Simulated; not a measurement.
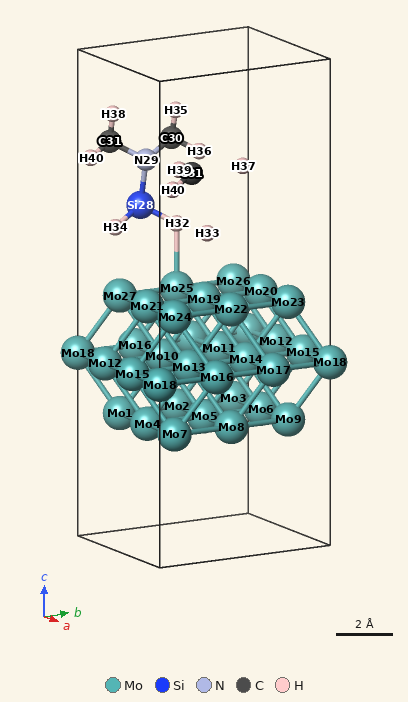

*The input geometry (ball-and-stick view of the cell of the calculation, with the vacuum cut short, seen slightly off an axis; atoms are numbered from 1 in the order of the input). An atom can appear more than once, as a periodic image.*

**Mo27SiH9C2N: geometry relaxation (part 1 of 4)**

System: Mo27SiH9C2N (slab, 40 atoms in the cell).
Method: DFT PBE+D3(BJ), scalar-relativistic, plane waves, PAW, no spin polarisation.

The structure derives from an entry of the Crystallography Open Database. The input holds or restrains some coordinates. Forces given for the steps count only the free coordinates. It belongs to a series of runs on one base structure; here: 1 DMAS a cell, inverted, over a top Mo site. Figures and captions count atoms from 1; the log counts them from 0 in places.

## Input file
```yaml
crystal:
  lattice:
    - [8.1325419176, 0.0, 0.0]
    - [-2.7108473059, 7.6674340509, 0.0]
    - [0.0, 0.0, 26.5531951133]
  atoms:
    - { symbol: Mo, position: [0.1666666667, 0.1666666667, 0.3012820102] }
    - { symbol: Mo, position: [0.1666666667, 0.5, 0.3012820102] }
    - { symbol: Mo, position: [0.1666666667, 0.8333333333, 0.3012820102] }
    - { symbol: Mo, position: [0.5, 0.1666666667, 0.3012820102] }
    - { symbol: Mo, position: [0.5, 0.5, 0.3012820102] }
    - { symbol: Mo, position: [0.5, 0.8333333333, 0.3012820102] }
    - { symbol: Mo, position: [0.8333333333, 0.1666666667, 0.3012820102] }
    - { symbol: Mo, position: [0.8333333333, 0.5, 0.3012820102] }
    - { symbol: Mo, position: [0.8333333333, 0.8333333333, 0.3012820102] }
    - { symbol: Mo, position: [0.3333333333, 0.3333333333, 0.382206427] }
    - { symbol: Mo, position: [0.3333333333, 0.6666666667, 0.382206427] }
    - { symbol: Mo, position: [0.3333333333, 0.0, 0.382206427] }
    - { symbol: Mo, position: [0.6666666667, 0.3333333333, 0.382206427] }
    - { symbol: Mo, position: [0.6666666667, 0.6666666667, 0.382206427] }
    - { symbol: Mo, position: [0.6666666667, 0.0, 0.382206427] }
    - { symbol: Mo, position: [0.0, 0.3333333333, 0.382206427] }
    - { symbol: Mo, position: [0.0, 0.6666666667, 0.382206427] }
    - { symbol: Mo, position: [0.0, 0.0, 0.382206427] }
    - { symbol: Mo, position: [0.5, 0.5, 0.463126504] }
    - { symbol: Mo, position: [0.5, 0.8333333333, 0.463126504] }
    - { symbol: Mo, position: [0.5, 0.1666666667, 0.463126504] }
    - { symbol: Mo, position: [0.8333333333, 0.5, 0.463126504] }
    - { symbol: Mo, position: [0.8333333333, 0.8333333333, 0.463126504] }
    - { symbol: Mo, position: [0.8333333333, 0.1666666667, 0.463126504] }
    - { symbol: Mo, position: [0.1666666667, 0.5, 0.463126504] }
    - { symbol: Mo, position: [0.1666666667, 0.8333333333, 0.463126504] }
    - { symbol: Mo, position: [0.1666666667, 0.1666666667, 0.463126504] }
    - { symbol: Si, position: [0.0518838889, 0.3428904962, 0.5773764082] }
    - { symbol: "N", position: [0.1167353105, 0.3437652121, 0.6424646205] }
    - { symbol: C, position: [0.1036501532, 0.4998315459, 0.6675199857] }
    - { symbol: C, position: [0.0028234187, 0.1859928118, 0.6675199857] }
    - { symbol: H, position: [0.1666666667, 0.5, 0.552004697] }
    - { symbol: H, position: [-0.1295733206, 0.340437017, 0.5745744855] }
    - { symbol: H, position: [0.0662815863, 0.187528809, 0.552004697] }
    - { symbol: H, position: [0.1460452109, 0.5031889655, 0.7074059578] }
    - { symbol: H, position: [0.1920832346, 0.6193854806, 0.6490928247] }
    - { symbol: H, position: [-0.0322281303, 0.5028394203, 0.6666123736] }
    - { symbol: H, position: [0.043421718, 0.1837424273, 0.7074059578] }
    - { symbol: H, position: [-0.1361899061, 0.1792613533, 0.6666123736] }
    - { symbol: H, position: [0.014873545, 0.0677961704, 0.6490928247] }
basis:
  ecutwfc: 420
kpoints:
  mp_grid: { grid: [3, 3, 1] }
hamiltonian:
  xc: pbe
  dispersion: d3bj
scf:
  occupations: { method: gaussian, width: 0.1 }
output:
  forces: true
  eigenvalues: true
relax:
  adjacent_minimum: "off"
  f_tol: 0.04
  max_steps: 100
  constraints: [{ sites: [0, 1, 2, 3, 4, 5, 6, 7, 8] }]
efield:
  axis: 3
  dipole_correction: true
  ramp_width: 0.04
```

Launched with:
```bash
dft run input.yaml --threads 8 --pin off --max-ram 20480MiB --backend cpu --events-out ev --progress --plain --runs-dir out
```

## Output
```
Engine: dft, x86_64-unknown-linux-gnu
Pseudopotentials: kind: paw
Pseudopotential: Mo, paw, valence charge 14, recommended cutoff 420 eV (normal), Mo.paw
Pseudopotential: Si, paw, valence charge 4, recommended cutoff 420 eV (normal), Si.paw
Pseudopotential: N, paw, valence charge 5, recommended cutoff 420 eV (normal), N.paw
Pseudopotential: C, paw, valence charge 4, recommended cutoff 420 eV (normal), C.paw
Pseudopotential: H, paw, valence charge 1, recommended cutoff 420 eV (normal), H.paw
Functional definition: PBE
  parameter kappa = 0.804
  parameter beta = 0.06672455060314922
  exchange = pbe_x(kappa = kappa, mu = beta*pi^2/3)
  correlation = pbe_c(beta = beta)
Crystal: 40 atoms, lattice volume = 1655.744 Å³
Basis set: ecut = 420 eV, 32413 PW (Γ), exchange–correlation on 120×120×360 points (8 copies of the dense FFT grid, shifted against one another)
Bands: 243, of which v1, the nominal top of the filled ones, is band 202 counted from 1 (201 counted from 0)
Symmetry: 1 space group operations
Space group: P1 (ITA 1), of the structure as read, at distance tolerance 1.2e-4 Å
k-points: 5 of 9 (time reversal used)
Non-local potential: Mo, projectors of the file, l = 0: 3, l = 1: 2, l = 2: 2, l = 3: 1
Non-local potential: Si, projectors of the file, l = 0: 2, l = 1: 2, l = 2: 2
Non-local potential: N, projectors of the file, l = 0: 2, l = 1: 2, l = 2: 1
Non-local potential: C, projectors of the file, l = 0: 2, l = 1: 2, l = 2: 1
Non-local potential: H, projectors of the file, l = 0: 2, l = 1: 1
PAW form: soft (Blöchl's): semilocal exchange-correlation on the pseudo side does not see the compensation charge
PAW one-centre angular grid: Mo, 590 points (default); XC on 64 Gauss nodes
PAW one-centre angular grid: Si, 110 points (default); XC on 64 Gauss nodes
PAW one-centre angular grid: N, 110 points (default); XC on 64 Gauss nodes
PAW one-centre angular grid: C, 110 points (default); XC on 64 Gauss nodes
PAW one-centre angular grid: H, 110 points (default); XC on 64 Gauss nodes
Initial density: superposition of atomic densities (neutral atoms: chi_scale 0, normalization atom), corrected by the library's trained network
Initial wavefunctions: pseudopotential atomic-orbital guess
Functional: x = pbe(κ = 0.804, μ = 0.2195149727645171), c = pbe(β = 0.06672455060314922)
SCF iter   1: F=—  HF=-135469.775642 eV  |F-HF|=—  |Δ(HF+E_count)|=         —  Δρ=4.53e-3  dr2=6.92e-1  ethr=1.77e-3  p=0.244 e·Å  D=2.67e-2 V/Å  ΔV_dip=-0.71 eV  dr2_dipole=2.48e-3  V_vac-E_F(+/−)=4.14/4.85 eV  ⟨swp⟩=10.4  Hψ=5638  notcnv=0
efield: sawtooth ramp at fractional position 0.9843 (placed from the atoms, in the widest stretch of the axis that holds none; the zero of the levels goes with the place), width 0.0400; the density the first Hamiltonian is built on has a dipole p = 0.244 e·Å; the dipole correction subtracts the counter field D = 2.67e-2 V/Å, which shifts the + side's vacuum level by -0.71 eV against the − side's; the planar-averaged density in the ramp window peaks in size at 4.4e-5 e/Å³
preconditioner: auto → LDOS  [metal: Δε(μ)=0.105 eV  Ē_g=4.546 eV  σ=0.100 eV  W_gap=0.48  n_scr=284 (ndim 8)  ℏωp=12.5 eV  f_vac=0.618  D(μ)=30.43/eV (n_scr^D=170)  β→1.0]
SCF iter   2: F=—  HF=-135469.778708 eV  |F-HF|=—  |Δ(HF+E_count)|=   3.07e-3  Δρ=2.96e-3  dr2=2.74e-1  ethr=1.71e-4  p=0.356 e·Å  D=3.89e-2 V/Å  ΔV_dip=-1.03 eV  dr2_dipole=1.49e-4  V_vac-E_F(+/−)=3.67/4.70 eV  ⟨swp⟩=4.0  Hψ=2866  notcnv=0  defer=66
SCF iter   3: F=—  HF=-135469.738308 eV  |F-HF|=—  |Δ(HF+E_count)|=   4.04e-2  Δρ=7.47e-4  dr2=1.58e-2  ethr=6.78e-5  p=0.305 e·Å  D=3.33e-2 V/Å  ΔV_dip=-0.88 eV  dr2_dipole=2.29e-4  V_vac-E_F(+/−)=3.84/4.73 eV  ⟨swp⟩=3.0  Hψ=1606  notcnv=0  defer=66
SCF iter   4: F=—  HF=-135469.738283 eV  |F-HF|=—  |Δ(HF+E_count)|=   2.54e-5  Δρ=2.22e-4  dr2=1.29e-3  ethr=3.91e-6  p=0.319 e·Å  D=3.48e-2 V/Å  ΔV_dip=-0.93 eV  dr2_dipole=2.84e-5  V_vac-E_F(+/−)=3.79/4.72 eV  ⟨swp⟩=3.0  Hψ=1858  notcnv=0
SCF iter   5: F=—  HF=-135469.738354 eV  |F-HF|=—  |Δ(HF+E_count)|=   7.07e-5  Δρ=7.25e-5  dr2=1.34e-4  ethr=3.19e-7  p=0.317 e·Å  D=3.47e-2 V/Å  ΔV_dip=-0.92 eV  dr2_dipole=1.62e-5  V_vac-E_F(+/−)=3.79/4.71 eV  ⟨swp⟩=3.0  Hψ=1724  notcnv=0
SCF iter   6: F=-135469.738409 eV  HF=-135469.738410 eV  |F-HF|=8.89e-7  |Δ(HF+E_count)|=   5.61e-5  Δρ=2.92e-5  dr2=2.15e-5  ethr=9.90e-9  p=0.318 e·Å  D=3.48e-2 V/Å  ΔV_dip=-0.92 eV  dr2_dipole=1.02e-6  V_vac-E_F(+/−)=3.79/4.71 eV  ⟨swp⟩=16.6  Hψ=6252  notcnv=0
SCF 1 converged in 6 iterations: F = -135469.738409 eV  dr2 = 2.15e-5
  greatest PAW one-centre occupation: 0.998 electrons in one spin orbital (limit 2), on the Mo atom at site 18 (counted from 0), in its partial waves of l = 0
relax step   1: F+E_penalty+E_count = -135469.73840891 eV  Δ(F+E_penalty+E_count) = +0.000e0 eV  max|allowed force component| = 9.450e-1 eV/Å  Δτ_max = 0.0000 Å  (6 SCF iters, dr2 threshold 4.00e-5 eV, accepted)
Initial density: handed on by an earlier stage of this run
Initial wavefunctions: those handed on with the density
iter 1 solved again at ethr=3.06e-4 eV; its pass at ethr=3.10e-3 eV (dr2=1.24e0 eV) is discarded
SCF iter   1: F=—  HF=-135470.257111 eV  |F-HF|=—  |Δ(HF+E_count)|=         —  Δρ=9.56e-3  dr2=1.27e0  ethr=3.06e-4  p=0.318 e·Å  D=3.48e-2 V/Å  ΔV_dip=-0.92 eV  dr2_dipole=2.66e-2  V_vac-E_F(+/−)=3.79/4.71 eV  ⟨swp⟩=2.0  Hψ=4162  notcnv=0  defer=114
efield: sawtooth ramp at fractional position 0.9843 (handed on by an earlier solve), width 0.0400; the density the first Hamiltonian is built on has a dipole p = 0.318 e·Å; the dipole correction subtracts the counter field D = 3.48e-2 V/Å, which shifts the + side's vacuum level by -0.92 eV against the − side's; the planar-averaged density in the ramp window peaks in size at 3.0e-6 e/Å³
preconditioner: auto → LDOS  [metal: Δε(μ)=0.020 eV  Ē_g=4.512 eV  σ=0.100 eV  W_gap=0.11  n_scr=284 (ndim 8)  ℏωp=12.5 eV  f_vac=0.617  D(μ)=31.21/eV (n_scr^D=178)  β→1.0]
SCF iter   2: F=—  HF=-135470.125481 eV  |F-HF|=—  |Δ(HF+E_count)|=   1.32e-1  Δρ=2.94e-3  dr2=2.14e-1  ethr=3.06e-4  p=0.477 e·Å  D=5.21e-2 V/Å  ΔV_dip=-1.38 eV  dr2_dipole=4.23e-3  V_vac-E_F(+/−)=3.32/4.71 eV  ⟨swp⟩=3.0  Hψ=1848  notcnv=0  defer=114
SCF iter   3: F=—  HF=-135470.071287 eV  |F-HF|=—  |Δ(HF+E_count)|=   5.42e-2  Δρ=1.36e-3  dr2=4.42e-2  ethr=5.29e-5  p=0.319 e·Å  D=3.48e-2 V/Å  ΔV_dip=-0.92 eV  dr2_dipole=1.18e-4  V_vac-E_F(+/−)=3.78/4.70 eV  ⟨swp⟩=3.0  Hψ=2212  notcnv=0  defer=120
SCF iter   4: F=—  HF=-135470.059390 eV  |F-HF|=—  |Δ(HF+E_count)|=   1.19e-2  Δρ=2.66e-4  dr2=3.04e-3  ethr=1.09e-5  p=0.357 e·Å  D=3.91e-2 V/Å  ΔV_dip=-1.04 eV  dr2_dipole=1.45e-6  V_vac-E_F(+/−)=3.67/4.70 eV  ⟨swp⟩=3.0  Hψ=1608  notcnv=0  defer=120
SCF iter   5: F=—  HF=-135470.058810 eV  |F-HF|=—  |Δ(HF+E_count)|=   5.80e-4  Δρ=1.02e-4  dr2=4.76e-4  ethr=7.53e-7  p=0.374 e·Å  D=4.09e-2 V/Å  ΔV_dip=-1.09 eV  dr2_dipole=2.93e-5  V_vac-E_F(+/−)=3.62/4.71 eV  ⟨swp⟩=3.0  Hψ=1904  notcnv=0  defer=120
SCF iter   6: F=-135470.058758 eV  HF=-135470.058792 eV  |F-HF|=3.37e-5  |Δ(HF+E_count)|=   1.85e-5  Δρ=2.90e-5  dr2=5.12e-5  ethr=1.38e-8  p=0.376 e·Å  D=4.11e-2 V/Å  ΔV_dip=-1.09 eV  dr2_dipole=3.49e-6  V_vac-E_F(+/−)=3.61/4.71 eV  ⟨swp⟩=19.2  Hψ=6502  notcnv=0
SCF 2 converged in 6 iterations: F = -135470.058758 eV  dr2 = 5.12e-5
[... from here on the iterations of each SCF are left out, up to the last one ...]
relax step   2: F+E_penalty+E_count = -135470.05875785 eV  Δ(F+E_penalty+E_count) = -3.203e-1 eV  max|allowed force component| = 6.092e-1 eV/Å  Δτ_max = 0.1941 Å  (6 SCF iters, dr2 threshold 5.58e-5 eV, accepted)
[... from here on the SCF iterations and repeated set-up lines of each step are left out, up to the last step ...]
SCF 3 converged in 6 iterations: F = -135470.347618 eV  dr2 = 1.86e-5
relax step   3: F+E_penalty+E_count = -135470.34761773 eV  Δ(F+E_penalty+E_count) = -2.889e-1 eV  max|allowed force component| = 4.816e-1 eV/Å  Δτ_max = 0.1912 Å  (6 SCF iters, dr2 threshold 2.32e-5 eV, accepted)
SCF 4 converged in 6 iterations: F = -135470.688088 eV  dr2 = 1.08e-5
relax step   4: F+E_penalty+E_count = -135470.68808780 eV  Δ(F+E_penalty+E_count) = -3.405e-1 eV  max|allowed force component| = 8.381e-1 eV/Å  Δτ_max = 0.1949 Å  (6 SCF iters, dr2 threshold 9.64e-5 eV, accepted)
SCF 5 converged in 6 iterations: F = -135471.104393 eV  dr2 = 1.09e-5
relax step   5: F+E_penalty+E_count = -135471.10439330 eV  Δ(F+E_penalty+E_count) = -4.163e-1 eV  max|allowed force component| = 7.973e-1 eV/Å  Δτ_max = 0.1949 Å  (6 SCF iters, dr2 threshold 1.00e-4 eV, accepted)
SCF 6 converged in 6 iterations: F = -135471.531545 eV  dr2 = 1.49e-5
relax step   6: F+E_penalty+E_count = -135471.53154533 eV  Δ(F+E_penalty+E_count) = -4.272e-1 eV  max|allowed force component| = 7.272e-1 eV/Å  Δτ_max = 0.1951 Å  (6 SCF iters, dr2 threshold 1.00e-4 eV, accepted)
SCF 7 converged in 6 iterations: F = -135471.864438 eV  dr2 = 1.19e-5
relax step   7: F+E_penalty+E_count = -135471.86443845 eV  Δ(F+E_penalty+E_count) = -3.329e-1 eV  max|allowed force component| = 4.050e-1 eV/Å  Δτ_max = 0.1956 Å  (6 SCF iters, dr2 threshold 1.00e-4 eV, accepted)
SCF 8 converged in 6 iterations: F = -135472.149387 eV  dr2 = 1.07e-5
relax step   8: F+E_penalty+E_count = -135472.14938705 eV  Δ(F+E_penalty+E_count) = -2.849e-1 eV  max|allowed force component| = 5.446e-1 eV/Å  Δτ_max = 0.1949 Å  (6 SCF iters, dr2 threshold 5.09e-5 eV, accepted)
SCF 9 converged in 6 iterations: F = -135472.368782 eV  dr2 = 1.25e-5
relax step   9: F+E_penalty+E_count = -135472.36878204 eV  Δ(F+E_penalty+E_count) = -2.194e-1 eV  max|allowed force component| = 3.309e-1 eV/Å  Δτ_max = 0.1950 Å  (6 SCF iters, dr2 threshold 9.20e-5 eV, accepted)
SCF 10 converged in 6 iterations: F = -135472.492253 eV  dr2 = 8.13e-6
relax step  10: F+E_penalty+E_count = -135472.49225344 eV  Δ(F+E_penalty+E_count) = -1.235e-1 eV  max|allowed force component| = 2.545e-1 eV/Å  Δτ_max = 0.2000 Å  (6 SCF iters, dr2 threshold 4.04e-5 eV, accepted)
SCF 11 converged in 6 iterations: F = -135472.538829 eV  dr2 = 5.58e-6
relax step  11: F+E_penalty+E_count = -135472.53882910 eV  Δ(F+E_penalty+E_count) = -4.658e-2 eV  max|allowed force component| = 8.291e-2 eV/Å  Δτ_max = 0.2000 Å  (6 SCF iters, dr2 threshold 2.39e-5 eV, accepted)
SCF 12 converged in 8 iterations: F = -135472.560346 eV  dr2 = 4.59e-8
relax step  12: F+E_penalty+E_count = -135472.56034635 eV  Δ(F+E_penalty+E_count) = -2.152e-2 eV  max|allowed force component| = 1.129e-1 eV/Å  Δτ_max = 0.1544 Å  (8 SCF iters, accepted)
SCF 13 converged in 8 iterations: F = -135472.589896 eV  dr2 = 3.09e-8
relax step  13: F+E_penalty+E_count = -135472.58989610 eV  Δ(F+E_penalty+E_count) = -2.955e-2 eV  max|allowed force component| = 1.119e-1 eV/Å  Δτ_max = 0.1933 Å  (8 SCF iters, accepted)
SCF 14 converged in 6 iterations: F = -135472.617504 eV  dr2 = 1.45e-6
relax step  14: F+E_penalty+E_count = -135472.61750427 eV  Δ(F+E_penalty+E_count) = -2.761e-2 eV  max|allowed force component| = 1.406e-1 eV/Å  Δτ_max = 0.1922 Å  (6 SCF iters, dr2 threshold 1.23e-5 eV, accepted)
SCF 15 converged in 5 iterations: F = -135472.639352 eV  dr2 = 1.21e-5
relax step  15: F+E_penalty+E_count = -135472.63935247 eV  Δ(F+E_penalty+E_count) = -2.185e-2 eV  max|allowed force component| = 1.318e-1 eV/Å  Δτ_max = 0.1937 Å  (5 SCF iters, dr2 threshold 1.94e-5 eV, accepted)
SCF 16 converged in 6 iterations: F = -135472.648491 eV  dr2 = 1.93e-6
relax step  16: F+E_penalty+E_count = -135472.64849150 eV  Δ(F+E_penalty+E_count) = -9.139e-3 eV  max|allowed force component| = 1.397e-1 eV/Å  Δτ_max = 0.1905 Å  (6 SCF iters, dr2 threshold 1.53e-5 eV, accepted)
SCF 17 converged in 5 iterations: F = -135472.652766 eV  dr2 = 2.49e-6
relax step  17: F+E_penalty+E_count = -135472.65276558 eV  Δ(F+E_penalty+E_count) = -4.274e-3 eV  max|allowed force component| = 9.601e-2 eV/Å  Δτ_max = 0.0519 Å  (5 SCF iters, dr2 threshold 1.71e-5 eV, accepted)
SCF 18 converged in 5 iterations: F = -135472.658171 eV  dr2 = 1.86e-6
relax step  18: F+E_penalty+E_count = -135472.65817112 eV  Δ(F+E_penalty+E_count) = -5.406e-3 eV  max|allowed force component| = 6.753e-2 eV/Å  Δτ_max = 0.0837 Å  (5 SCF iters, dr2 threshold 4.36e-6 eV, accepted)
SCF 19 converged in 6 iterations: F = -135472.669718 eV  dr2 = 6.00e-7
relax step  19: F+E_penalty+E_count = -135472.66971812 eV  Δ(F+E_penalty+E_count) = -1.155e-2 eV  max|allowed force component| = 1.231e-1 eV/Å  Δτ_max = 0.1370 Å  (6 SCF iters, dr2 threshold 2.16e-6 eV, accepted)
SCF 20 converged in 5 iterations: F = -135472.712750 eV  dr2 = 6.50e-6
relax step  20: F+E_penalty+E_count = -135472.71274970 eV  Δ(F+E_penalty+E_count) = -4.303e-2 eV  max|allowed force component| = 2.072e-1 eV/Å  Δτ_max = 0.1928 Å  (5 SCF iters, dr2 threshold 7.49e-6 eV, accepted)
SCF 21 converged in 5 iterations: F = -135472.788593 eV  dr2 = 1.41e-5
```

Timing: the PBE+D3(BJ) relaxation behind this (40 atoms in its input) took 8.9 min on 8 threads of Intel Xeon Platinum 8559C (Emerald Rapids), with a peak memory of 7.9 GiB. The host was shared, and the program was a development build.
